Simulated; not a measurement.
# KMgF3: convergence and level of theory in optics, part 2 of 2

How far do the settings move the optical read-outs of KMgF3?

DFT, PBE, plane-wave PAW, default files, scalar-relativistic, independent-particle optical response without local fields.

So far, electronic dielectric constant ε∞, mean over x, y and z (by symmetry where fewer were run): step 2 (spectrum) 2.17; step 3 (cell volume -2.0 %) 2.18.

## Step 7: Sum at the mesh points, shifted, 6×6×6

How good is the plain sum over mesh points?

This step: DFT, PBE, plane-wave PAW, default files, scalar-relativistic, independent-particle optical response without local fields.

input.yaml

```yaml
crystal:
  lattice:
    - [3.9859, 0.0, 0.0]
    - [0.0, 3.9859, 0.0]
    - [0.0, 0.0, 3.9859]
  atoms:
    - { symbol: K, position: [0.5, 0.5, 0.5] }
    - { symbol: Mg, position: [0.0, 0.0, 0.0] }
    - { symbol: F, position: [0.0, 0.0, 0.5] }
    - { symbol: F, position: [0.0, 0.5, 0.0] }
    - { symbol: F, position: [0.5, 0.0, 0.0] }
kpoints:
  mp_grid: { grid: [6, 6, 6] }
scf:
  occupations: { method: fixed }
hamiltonian:
  xc: pbe
  pseudopotentials: { kind: paw }
output:
  optics:
    e_range: [0, 40]
    de: 0.05
    sigma: 0.15
    nscf_kmesh: { grid: [6, 6, 6], shift: [0.5, 0.5, 0.5] }
    kdotp_interpolation: "off"
    bands: auto
```

Command:

```console
> dft run input.yaml --threads 2 --pin off --max-ram 5120MiB --backend cpu --events-out ev --progress --plain --runs-dir out
```

Numbers of over 12 decimals in the logs are rounded to 6 here.

The log of the run:

```text
[...]
Crystal: 5 atoms, lattice volume = 63.326 Å³
Basis set: ecut = 420 eV, 1237 PW (Γ)
Bands: 25, of which v1, the nominal top of the filled ones, is band 20 counted from 1 (19 counted from 0)
[...]
k-points: 20 of 216
[...]
SCF 1 converged in 9 iterations: F = -5894.700264 eV  dr2 = 2.03e-12
[...]
SCF converged after 9 iterations
Free energy (F): -5894.700264 eV
[...]
Fermi energy:    2.851695 eV
[...]
(head of the table of spectra)
# eps_inf(xx yy zz) = 2.170348 2.170348 2.170348
# eps_inf_bands = all
# eps_inf_summed_bands(xx yy zz) = 2.140106 2.140106 2.140106
# eps_inf_completed(xx yy zz) = 2.170348 2.170348 2.170348
# k_sum = mesh_points (output.optics.kdotp_interpolation: off)
# eps_inf_relative_error = 0.0069
# f_sum_n_eff(xx yy zz) = 23.906198 23.906198 23.906198 of n_electrons = 40.000000
# f_sum_n_eff_momentum_only(xx yy zz) = 19.158046 19.158046 19.158046
# n_bands = 83
# n_bands_set_by = photon_energy
# valid_up_to_ev = 53.280943
# evaluated_top_ev = 128.150000
# all_electron_strengths = true
# band_completion = completed
# lanczos_steps = 5
# wanted_up_to_ev = 38.365516
```

The job ended after 5.6 s (2 threads of Intel Xeon Platinum 8259CL at 2.50GHz (Skylake/Cascade Lake), shared host; peak memory 0.38 GiB).

Numbers from this step:

```
electronic dielectric constant ε∞, mean over x, y and z (by symmetry where fewer were run) : 2.170
centre of weight of the strongest loss peak in the window                                  : 25.99 eV
least direct gap on the mesh                                                               : 8.038 eV
bands summed                                                                               : 83
spectra valid up to                                                                        : 53.2809 eV
electrons in the f-sum                                                                     : 23.91
```

The sum runs over mesh points 0.26 Å⁻¹ apart with no interpolation, so peaks are partly noise of the mesh and static values carry its error.

The Im ε has structure finer than the step of the table below, so its rows give means over 2.5 eV, whole bins alone (the curve runs from 0 to 40 eV). Peaks (eV: height): base run 11.50: 2.78, 13.00: 1.63, 16.30: 1.88, 17.80: 2.02, 20.00: 3.22, 21.80: 4.83, 23.40: 1.89; sum at the mesh points, shifted, 6×6×6 10.90: 2.97, 11.50: 3.34, 16.30: 2.11, 17.80: 2.26, 19.90: 3.52, 20.50: 3.51, 21.50: 4.80.

The runs together. The Im ε by photon energy; means over each step:

| photon energy (eV) | base run | sum at the mesh points, shifted, 6×6×6 |
| --- | --- | --- |
| 5.0 | 0 | 0 |
| 7.5 | 0.161 | 0.120 |
| 10.0 | 1.07 | 1.10 |
| 12.5 | 1.57 | 1.57 |
| 15.0 | 0.838 | 0.836 |
| 17.5 | 1.40 | 1.43 |
| 20.0 | 2.40 | 2.37 |
| 22.5 | 2.08 | 2.09 |
| 25.0 | 0.728 | 0.713 |
| 27.5 | 0.460 | 0.481 |
| 30.0 | 0.481 | 0.478 |
| 32.5 | 0.248 | 0.242 |
| 35.0 | 0.199 | 0.204 |
| 37.5 | 0.195 | 0.189 |

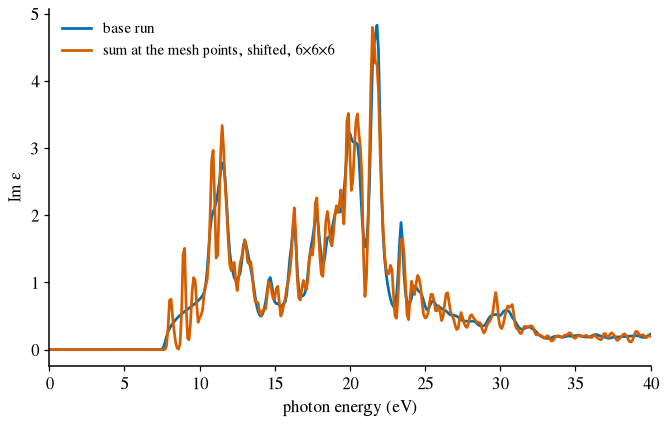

Im ε against photon energy.

ε∞ stays at 2.17, the least direct gap goes from 7.65 to 8.04 eV and the centre of weight of the strongest loss peak goes from 25.9 to 26.0 eV, in 24 % of the base run's time.

## Step 8: Cost and result

Missteps, static runs and runs along another axis are left out of this table.

Times are for 2 threads of Intel Xeon Platinum 8259CL at 2.50GHz (Skylake/Cascade Lake), shared host. The series side by side:

| no. | run | electronic dielectric constant ε∞, mean over x, y and z (by symmetry where fewer were run) | least direct gap on the mesh (eV) | time | memory (GiB) |
| --- | --- | --- | --- | --- | --- |
| 1 | spectrum | 2.170 | 7.655 | 24 s | 0.85 |
| 2 | strain, x -2.0 % | 2.181 | 7.807 | 59 s | 1.1 |
| 3 | bands of the ground state alone | 2.007 | 7.655 | 11 s | 0.63 |
| 4 | all-electron LAPW (k not converged) | 2.110 | 7.642 | 37 s | 0.61 |
| 5 | sum at the mesh points, shifted, 6×6×6 (k not converged) | 2.170 | 8.038 | 5.6 s | 0.38 |

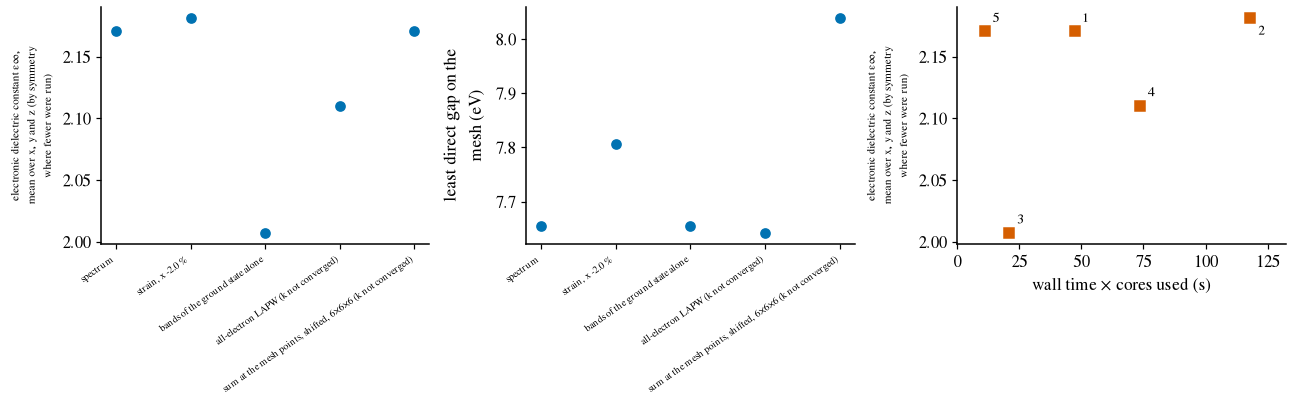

The series as plots; the last panel sets the first result against cost, with the runs numbered as in the table.

## Step 9: Outcome

- electronic dielectric constant ε∞, mean over x, y and z (by symmetry where fewer were run) (independent particles): 2.17
- absorption onset, first axis (α over 10⁴ cm⁻¹, or the direct gap if that lies higher): 7.65 eV
- main peak of Im epsilon, first axis: 21.8 eV
- centre of weight of the strongest loss peak in the window, first axis: 25.9 eV

**Reading.** ε∞, missteps apart, moves most in “bands of the ground state alone, against the summed bands alone” (-6 %) and “all-electron LAPW, against the summed bands alone” (-2 %, partly through the sum over k). It changes by under 1 % in “strain, x -2.0 %” and “sum at the mesh points, shifted, 6×6×6”. Lines 0.15 eV wide carry a tail of absorption under the direct gap, past the threshold already at 7.61 eV. Across the runs of step 8 the electronic dielectric constant ε∞, mean over x, y and z (by symmetry where fewer were run) runs from 2.01 (bands of the ground state alone) to 2.18 (strain, x -2.0 %), while the wall time spans a factor of 10. Excitons and phonon-assisted transitions are missing, and so are local fields; PBE gaps are as a rule too small, which pulls the onset down and ε∞ up. In the base run ε includes the program's bounded estimate of what the bands above those summed add.

[Logs are printed without paths, hosts, clocks, repeated set-up lines and the standing remarks that a program may print on its own settings, such as how far it seeks lower states.]

[Hosts, paths, dates, database ids (printed as entryN), source tags and the programs' standing remarks are cut or masked in the printed files.]
